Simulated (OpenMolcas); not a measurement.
## Multiconfigurational calculation for Ni³⁺

- system: Ni³⁺, among 6 point charges of −0.65 e at 1.75 Å, octahedron (Oh), whose field is part of the energies.
- method: state-averaged CASSCF, active space 7 electrons in the shell 3d, basis ANO-RCC-VDZP, DKH2 scalar Hamiltonian, spin-orbit coupling by RASSI with atomic mean-field integrals (OpenMolcas)

The input:
```
&GATEWAY
Coord
1

Ni 0.0 0.0 0.0
Basis=ANO-RCC-VDZP
Group=XYZ
NoMove
AngMom=0.0 0.0 0.0
AMFI
XField
3 Angstrom 0
1.750000 0.000000 0.000000 -0.650000
0.000000 1.750000 0.000000 -0.650000
0.000000 0.000000 1.750000 -0.650000
&SEWARD
&RASSCF
FileOrb=start.orb
Symmetry=1
Spin=4
nActEl=7 0 0
Inactive=3 6
Ras2=5 0
CIRoot=10 10 1
SDav=10
CIMx=300
Iter=120 100
PrWF=0.3
OrbListing=Nothing
MaxOrb=0
>>> COPY $Project.JobIph JOB001
&RASSCF
FileOrb=start.orb
Symmetry=1
Spin=2
nActEl=7 0 0
Inactive=3 6
Ras2=5 0
CIRoot=40 40 1
SDav=40
CIMx=300
Iter=120 100
PrWF=0.3
OrbListing=Nothing
MaxOrb=0
>>> COPY $Project.JobIph JOB002
&RASSI
NrOfJobIphs=2 10 40
1 2 3 4 5 6 7 8 9 10
1 2 3 4 5 6 7 8 9 10 11 12 13 14 15 16 17 18 19 20 21 22 23 24 25 26 27
28 29 30 31 32 33 34 35 36 37 38 39 40
IphNames
JOB001
JOB002
EJob
SpinOrbit
DIPRint=1.0
SOCoupling=1000.0
Subsets=2
Property=9
'ANGMOM' 1 'ANGMOM' 2 'ANGMOM' 3 'MLTPL  1' 1 'MLTPL  1' 2 'MLTPL  1' 3
'AMFI' 1 'AMFI' 2 'AMFI' 3
SOProperty=3
'ANGMOM' 1 'ANGMOM' 2 'ANGMOM' 3
```

The file start.orb holds starting orbitals from an earlier step. A driver script formed the levels outside the program, from RASSI's spin-orbit matrix and the active-space energies, averaged over the components of each term or state.

Hardware: 1 CPU thread, shared host.

Launched with:
```bash
OMP_NUM_THREADS=1 MOLCAS_MEM=1689 MOLCAS_PROJECT=a pymolcas a.inp > a.log  # once for each step of the input, in one work folder
```

The program's output (extracts):
```
--- SEWARD ---
Basis set label: NI.ANO-RCC...5S4P2D1F.

      Electronic valence basis set:
      ------------------
      Associated Effective Charge  28.000000 au
      Associated Actual Charge     28.000000 au
      Nuclear Model: Point charge

      Shell  nPrim  nBasis  Cartesian Spherical Contaminant
         s      21       5        X
         p      15       4        X
         d      10       2                 X
         f       6       1                 X
                  Relativistic Douglas-Kroll-Hess integrals:
                    - DKH order of Hamiltonian: 2
                    - DKH order of Properties : 0
                  Atomic mean-field integrals
--- RASSCF ---
Wave function specifications:
      -----------------------------

      Number of closed shell electrons          18
      Number of electrons in active shells       7
      Max number of holes in RAS1 space          0
      Max nr of electrons in RAS3 space          0
      Number of inactive orbitals                9
      Number of active orbitals                  5
      Number of secondary orbitals              20
      Spin quantum number                      1.5
      State symmetry                             1
Orbital specifications:
      -----------------------

      Symmetry species                           1   2
                                                ag  au
      Frozen orbitals                            0   0
      Inactive orbitals                          3   6
      Active orbitals                            5   0
      RAS1 orbitals                              0   0
      RAS2 orbitals                              5   0
      RAS3 orbitals                              0   0
      Secondary orbitals                         7  13
      Deleted orbitals                           0   0
      Number of basis functions                 15  19
      Number of CSFs                            10
      Number of root(s) required                10
      Iter CI   SX   CI       RASSCF       Energy    max ROT     max BLB   max BLB  Level Ln srch  Step   QN
          iter iter root      energy       change     param      element    value   shift minimum  type update
 Nr of preliminary CI iterations:   1
      Total energies have been shifted. Add                -1000.00 au
        1   1    5    0  -520.06922450    0.00E+00  -1.62E-01*   8  15 1  6.41E-01*  0.00   0.00    SX    NO
        2   1    5    0  -520.37652177   -3.07E-01*  7.96E-02    6  12 2  4.30E-01*  0.00   0.00    SX    NO
        3   1    5    0  -520.41649833   -4.00E-02* -6.35E-02    6  12 2 -2.32E-01*  0.00   0.00    SX    NO
        4   1    5    0  -520.43826788   -2.18E-02*  4.73E-02    6  12 2  1.84E-01*  0.00   0.00    SX    NO
        5   1    5    0  -520.44705515   -8.79E-03*  1.90E-02    6  12 2 -1.39E-01*  0.00   0.56    LS   YES
        6   1    4    0  -520.46190066   -1.48E-02* -2.21E-03    8  15 1  1.06E-02*  0.00   1.10    QN   YES
        7   1    4    0  -520.46202224   -1.22E-04* -5.38E-05    6  12 2  8.73E-04*  0.00   0.98    QN   YES
        8   1    3    0  -520.46202248   -2.40E-07*  7.88E-06    5  11 2  9.42E-05   0.00   1.12    QN   YES
        9   1    2    0  -520.46202248   -3.92E-09  -4.14E-07    8  15 1  1.60E-06   0.00   1.01    QN   YES
      Convergence after  9 iterations
       10   1    2    0  -520.46202248   -1.14E-12  -4.14E-07    6  12 2 -1.38E-07   0.00   1.01    QN   YES
      Natural orbitals and occupation numbers for root  1
      sym 1:   1.000000   1.865274   1.134726   1.134726   1.865274
      Natural orbitals and occupation numbers for root  2
      sym 1:   1.000000   1.150030   1.150030   1.849970   1.849970
      Natural orbitals and occupation numbers for root  3
      sym 1:   1.151510   1.848490   1.000000   1.848490   1.151510
::    RASSCF root number  1 Total energy:  -1520.49637018
::    RASSCF root number  2 Total energy:  -1520.49637018
::    RASSCF root number  3 Total energy:  -1520.49637018
::    RASSCF root number  4 Total energy:  -1520.48914840
::    RASSCF root number  5 Total energy:  -1520.48914840
::    RASSCF root number  6 Total energy:  -1520.48914840
::    RASSCF root number  7 Total energy:  -1520.48022980
::    RASSCF root number  8 Total energy:  -1520.39447976
::    RASSCF root number  9 Total energy:  -1520.39447976
::    RASSCF root number 10 Total energy:  -1520.39447976
--- RASSCF ---
Wave function specifications:
      -----------------------------

      Number of closed shell electrons          18
      Number of electrons in active shells       7
      Max number of holes in RAS1 space          0
      Max nr of electrons in RAS3 space          0
      Number of inactive orbitals                9
      Number of active orbitals                  5
      Number of secondary orbitals              20
      Spin quantum number                      0.5
      State symmetry                             1
Orbital specifications:
      -----------------------

      Symmetry species                           1   2
                                                ag  au
      Frozen orbitals                            0   0
      Inactive orbitals                          3   6
      Active orbitals                            5   0
      RAS1 orbitals                              0   0
      RAS2 orbitals                              5   0
      RAS3 orbitals                              0   0
      Secondary orbitals                         7  13
      Deleted orbitals                           0   0
      Number of basis functions                 15  19
      Number of CSFs                            40
      Number of root(s) required                40
      Iter CI   SX   CI       RASSCF       Energy    max ROT     max BLB   max BLB  Level Ln srch  Step   QN
          iter iter root      energy       change     param      element    value   shift minimum  type update
 Nr of preliminary CI iterations:   1
      Total energies have been shifted. Add                -1000.00 au
        1   1    3    0  -520.32257556    0.00E+00   5.80E-03    6  13 1 -1.71E-02*  0.00   0.00    SX    NO
        2   1    4    0  -520.32280723   -2.32E-04* -3.43E-03    4  12 2 -1.65E-02*  0.00   0.00    SX    NO
        3   1    4    0  -520.32286565   -5.84E-05* -2.93E-03    4  12 2  1.09E-02*  0.00   0.00    SX    NO
        4   1    4    0  -520.32290065   -3.50E-05* -2.33E-03    4  12 2 -9.12E-03*  0.00   0.00    SX    NO
        5   1    4    0  -520.32292350   -2.29E-05*  1.03E-03    4  12 2  7.28E-03*  0.00   0.55    LS   YES
        6   1    3    0  -520.32296466   -4.12E-05*  7.05E-06    6  13 1 -3.31E-05   0.00   1.01    QN   YES
        7   1    3    0  -520.32296466   -1.37E-09   3.38E-07    4  12 2 -3.23E-06   0.00   1.03    QN   YES
      Convergence after  7 iterations
        8   1    3    0  -520.32296466   -6.14E-12   3.38E-07    4  12 2 -4.87E-07   0.00   1.03    QN   YES
      Natural orbitals and occupation numbers for root  1
      sym 1:   1.253719   1.605173   0.759484   1.684150   1.697475
      Natural orbitals and occupation numbers for root  2
      sym 1:   1.640382   1.719358   0.759484   1.253719   1.627057
      Natural orbitals and occupation numbers for root  3
      sym 1:   1.504333   1.284460   1.200695   1.471270   1.539242
::    RASSCF root number  1 Total energy:  -1520.39704288
::    RASSCF root number  2 Total energy:  -1520.39704288
::    RASSCF root number  3 Total energy:  -1520.39546404
::    RASSCF root number  4 Total energy:  -1520.39546404
::    RASSCF root number  5 Total energy:  -1520.39546404
::    RASSCF root number  6 Total energy:  -1520.39460773
::    RASSCF root number  7 Total energy:  -1520.39460773
::    RASSCF root number  8 Total energy:  -1520.39460773
::    RASSCF root number  9 Total energy:  -1520.39263753
::    RASSCF root number 10 Total energy:  -1520.36494762
::    RASSCF root number 11 Total energy:  -1520.36494762
::    RASSCF root number 12 Total energy:  -1520.36494762
::    RASSCF root number 13 Total energy:  -1520.36360545
::    RASSCF root number 14 Total energy:  -1520.36360545
::    RASSCF root number 15 Total energy:  -1520.36360545
::    RASSCF root number 16 Total energy:  -1520.36189499
::    RASSCF root number 17 Total energy:  -1520.36189499
::    RASSCF root number 18 Total energy:  -1520.36167161
::    RASSCF root number 19 Total energy:  -1520.36167161
::    RASSCF root number 20 Total energy:  -1520.36167161
::    RASSCF root number 21 Total energy:  -1520.35618106
::    RASSCF root number 22 Total energy:  -1520.35618106
::    RASSCF root number 23 Total energy:  -1520.35618106
::    RASSCF root number 24 Total energy:  -1520.35050262
::    RASSCF root number 25 Total energy:  -1520.35050262
::    RASSCF root number 26 Total energy:  -1520.34872796
::    RASSCF root number 27 Total energy:  -1520.34872796
::    RASSCF root number 28 Total energy:  -1520.34872796
::    RASSCF root number 29 Total energy:  -1520.26657770
::    RASSCF root number 30 Total energy:  -1520.26657770
--- RASSI ---
SPIN-FREE ENERGIES:
  (Shifted by EMIN (a.u.) =      -1520.4963701760)

 SF State       Relative EMIN(au)   Rel lowest level(eV)    D:o, cm**(-1)      L_eff

     1             0.0000000000        0.0000000000              0.0000         3.0
     2             0.0000000000        0.0000000000              0.0000         3.0
     3             0.0000000000        0.0000000000              0.0000         3.0
     4             0.0072217789        0.1965146161           1584.9973         3.0
     5             0.0072217789        0.1965146161           1584.9973         3.0
     6             0.0072217789        0.1965146161           1584.9973         3.0
     7             0.0161403776        0.4392020497           3542.4034         3.0
    11             0.0993273002        2.7028335304          21799.8226         4.0
    12             0.0993273002        2.7028335304          21799.8226         4.0
    13             0.1009061396        2.7457959383          22146.3378         4.0
    14             0.1009061396        2.7457959383          22146.3378         4.0
    15             0.1009061396        2.7457959383          22146.3378         4.0
    16             0.1017624442        2.7690971733          22334.2749         4.0
    17             0.1017624442        2.7690971733          22334.2749         4.0
    18             0.1017624442        2.7690971733          22334.2749         4.0
    10             0.1018904155        2.7725794509          22362.3614         1.0
     8             0.1018904155        2.7725794509          22362.3614         1.0
     9             0.1018904155        2.7725794509          22362.3614         1.0
    19             0.1037326472        2.8227091285          22766.6845         4.0
    20             0.1314225538        3.5761898733          28843.9166         2.9
    21             0.1314225538        3.5761898733          28843.9166         2.9
    22             0.1314225538        3.5761898733          28843.9166         2.9
    23             0.1327647266        3.6127122559          29138.4894         5.0
    24             0.1327647266        3.6127122559          29138.4894         5.0
    25             0.1327647266        3.6127122559          29138.4894         5.0
    26             0.1344751811        3.6592560941          29513.8908         4.9
    27             0.1344751811        3.6592560941          29513.8908         4.9
    28             0.1346985671        3.6653347372          29562.9184         4.8
    29             0.1346985671        3.6653347372          29562.9184         4.8
    30             0.1346985671        3.6653347372          29562.9184         4.8
    31             0.1401891166        3.8147402002          30767.9547         4.1
    32             0.1401891166        3.8147402002          30767.9547         4.1
    33             0.1401891166        3.8147402002          30767.9547         4.1
    34             0.1458675563        3.9692584160          32014.2282         2.1
    35             0.1458675563        3.9692584160          32014.2282         2.1
    36             0.1476422196        4.0175494644          32403.7217         2.3
    37             0.1476422196        4.0175494644          32403.7217         2.3
    38             0.1476422196        4.0175494644          32403.7217         2.3
    39             0.2297924767        6.2529718392          50433.6191         3.0
    40             0.2297924767        6.2529718392          50433.6191         3.0
Eigenvalues of complex Hamiltonian:
   -----------------------------------
  (Shifted by EMIN (a.u.) =      -1520.4963701760)

 SO State       Relative EMIN(au)   Rel lowest level(eV)    D:o, cm**(-1)     J-value

     1            -0.0050590277        0.0000000000              0.0000         3.5
     2            -0.0050590277        0.0000000000              0.0000         3.5
     3            -0.0034890079        0.0427224155            344.5795         3.9
     4            -0.0034890079        0.0427224155            344.5795         3.1
     5            -0.0034890079        0.0427224155            344.5795         3.6
     6            -0.0034890079        0.0427224155            344.5795         3.2
     7            -0.0006615306        0.1196619934            965.1391         3.0
     8            -0.0006615306        0.1196619934            965.1391         3.4
     9            -0.0006615306        0.1196619934            965.1391         3.4
    10            -0.0006615306        0.1196619934            965.1391         3.0
    11             0.0019348532        0.1903131951           1534.9794         2.5
    12             0.0019348532        0.1903131951           1534.9794         2.5
    13             0.0065837760        0.3168168300           2555.3001         2.8
    14             0.0065837760        0.3168168300           2555.3001         2.8
    15             0.0067107456        0.3202718473           2583.1667         2.6
    16             0.0067107456        0.3202718473           2583.1667         3.1
    17             0.0067107456        0.3202718473           2583.1667         2.6
    18             0.0067107456        0.3202718473           2583.1667         3.1
    19             0.0091191095        0.3858067679           3111.7414         2.3
    20             0.0091191095        0.3858067679           3111.7414         2.3
    21             0.0092336027        0.3889222875           3136.8698         2.2
    22             0.0092336027        0.3889222875           3136.8698         1.7
    23             0.0092336027        0.3889222875           3136.8698         1.7
    24             0.0092336027        0.3889222875           3136.8698         2.2
    25             0.0180304848        0.6282976440           5067.5623         2.2
    26             0.0180304848        0.6282976440           5067.5623         1.9
    27             0.0180304848        0.6282976440           5067.5623         1.9
    28             0.0180304848        0.6282976440           5067.5623         2.2
    29             0.0968518556        2.7731364083          22366.8535         3.6
    30             0.0968518556        2.7731364083          22366.8535         3.6
    31             0.0968518556        2.7731364083          22366.8535         3.5
    32             0.0968518556        2.7731364083          22366.8535         3.5
    33             0.0987695405        2.8253192743          22787.7367         3.9
    34             0.0987695405        2.8253192743          22787.7367         3.9
    35             0.0987695405        2.8253192743          22787.7367         3.2
    36             0.0987695405        2.8253192743          22787.7367         3.3
    37             0.0998498683        2.8547164903          23024.8413         2.0
    38             0.0998498683        2.8547164903          23024.8413         2.0
    39             0.0999206254        2.8566418887          23040.3707         2.5
    40             0.0999206254        2.8566418887          23040.3707         2.5
    41             0.0999206254        2.8566418887          23040.3707         1.4
Weights of the five most important spin-orbit-free states for each spin-orbit state.

 SO State  Total energy (au)           Spin-free states, spin, and weights
 -------------------------------------------------------------------------------------------------------
    1        -0.005059       1 1.5  0.3217    3 1.5  0.3217    2 1.5  0.3217    6 1.5  0.0108    5 1.5  0.0108
    2        -0.005059       3 1.5  0.3217    1 1.5  0.3217    2 1.5  0.3217    5 1.5  0.0108    6 1.5  0.0108
    3        -0.003489       3 1.5  0.3847    2 1.5  0.3272    1 1.5  0.1370    6 1.5  0.0624    5 1.5  0.0556
    4        -0.003489       2 1.5  0.4187    1 1.5  0.2594    3 1.5  0.1707    5 1.5  0.0627    4 1.5  0.0428
    5        -0.003489       1 1.5  0.3634    3 1.5  0.3329    2 1.5  0.1525    4 1.5  0.0589    6 1.5  0.0532
    6        -0.003489       1 1.5  0.3720    3 1.5  0.2434    2 1.5  0.2334    4 1.5  0.0657    5 1.5  0.0431
    7        -0.000662       3 1.5  0.3047    1 1.5  0.2100    2 1.5  0.1906    5 1.5  0.1069    4 1.5  0.1007
    8        -0.000662       2 1.5  0.2790    1 1.5  0.2600    3 1.5  0.1663    6 1.5  0.1202    4 1.5  0.0830
    9        -0.000662       2 1.5  0.2849    1 1.5  0.2534    3 1.5  0.1670    6 1.5  0.1140    4 1.5  0.0864
   10        -0.000662       3 1.5  0.3024    1 1.5  0.2170    2 1.5  0.1859    5 1.5  0.1123    4 1.5  0.0988
   11         0.001935       3 1.5  0.3067    2 1.5  0.3067    1 1.5  0.3067    5 1.5  0.0264    6 1.5  0.0264
   12         0.001935       3 1.5  0.3067    2 1.5  0.3067    1 1.5  0.3067    6 1.5  0.0264    4 1.5  0.0264
```

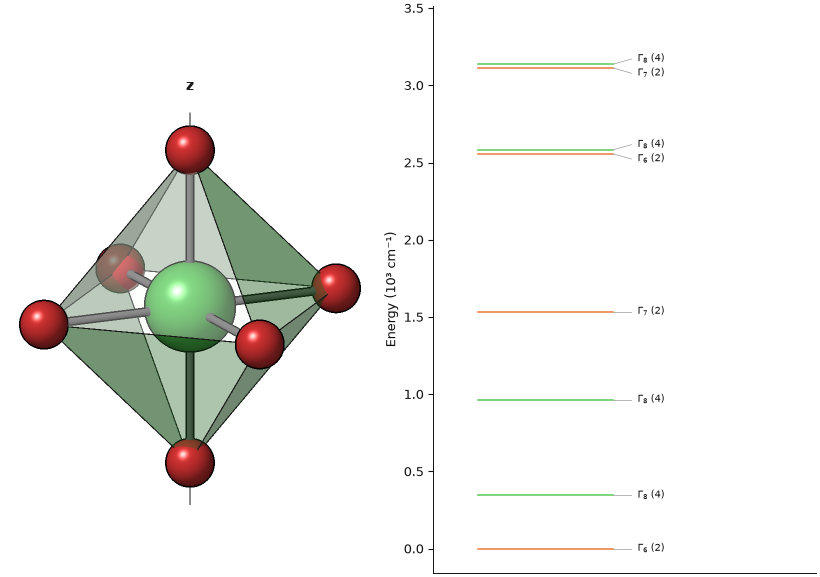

Fig. 1: Ni³⁺ (3d⁷) among 6 point charges of −0.65 e at 1.75 Å, arranged as: octahedron (Oh), with its levels. Labels give the representation in O, Td, D4 or D3 as the site allows (double group for half-integer spin) where it could be assigned and, in brackets, the degeneracy; spin-free states, where drawn, share the zero of the spin-orbit levels. The ground level is Γ₆, a Kramers doublet, 100 % from states of spin multiplicity 4. Its principal g values are 4.91, 4.91 and 4.91, isotropic. The next level lies at 345 cm⁻¹ (Γ₈).

Results in brief:

- outcome: converged
- energy of the lowest spin-free term: −1520.49637 hartree
- energy of the lowest spin-orbit level: −1520.50143 hartree
- largest spread among components of a term: 0.0 cm⁻¹
- wall time: 8.7 s

Notes:

Without dynamic correlation the splittings between terms come out too large, often by 20 to 50 %. To bear in mind: point charges lack covalency, field too small at true ligand charges; small active space favours high spin, ground spin may be wrong.
